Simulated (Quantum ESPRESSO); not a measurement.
# CsCl: crystal structure

CsCl in the cubic space group Fm3̄m, a = 6.732 Å. This is the relaxed structure, by LDA in Quantum ESPRESSO.

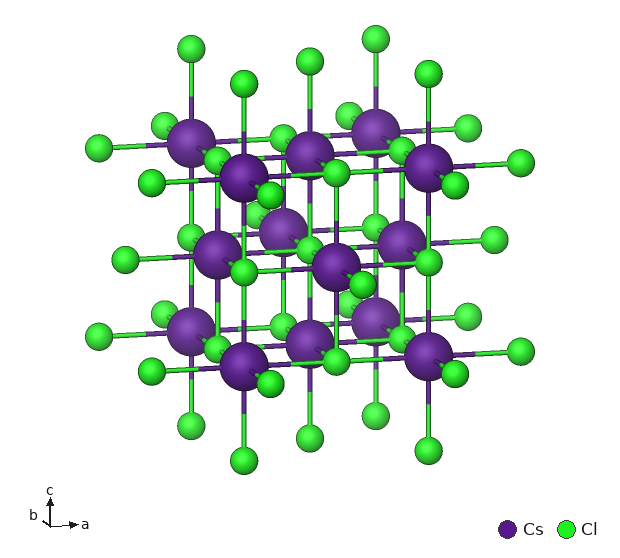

Atoms beyond the cell are drawn where they complete the neighbours of those inside.

Around each Cs lie six Cl, at the corners of a regular octahedron, 3.37 Å away. The CsCl₆ octahedra share edges and corners with one another. Each Cl is bound to six Cs. The bonds link all atoms into one three-dimensional net.

The conventional cell holds 4 formula units in 305.1 Å³, which makes a density of 3.67 g/cm³. CsCl normally takes another structure (Pm3̄m).

Measured cost: 13 s on 4 MPI ranks of Arm Neoverse V2, shared host (Quantum ESPRESSO's pw.x, cell relaxation, LDA, CsCl, 2 atoms, k-mesh 4×4×4, cutoff 761.9 eV).

[This study's Quantum ESPRESSO runs used version 7.5.]
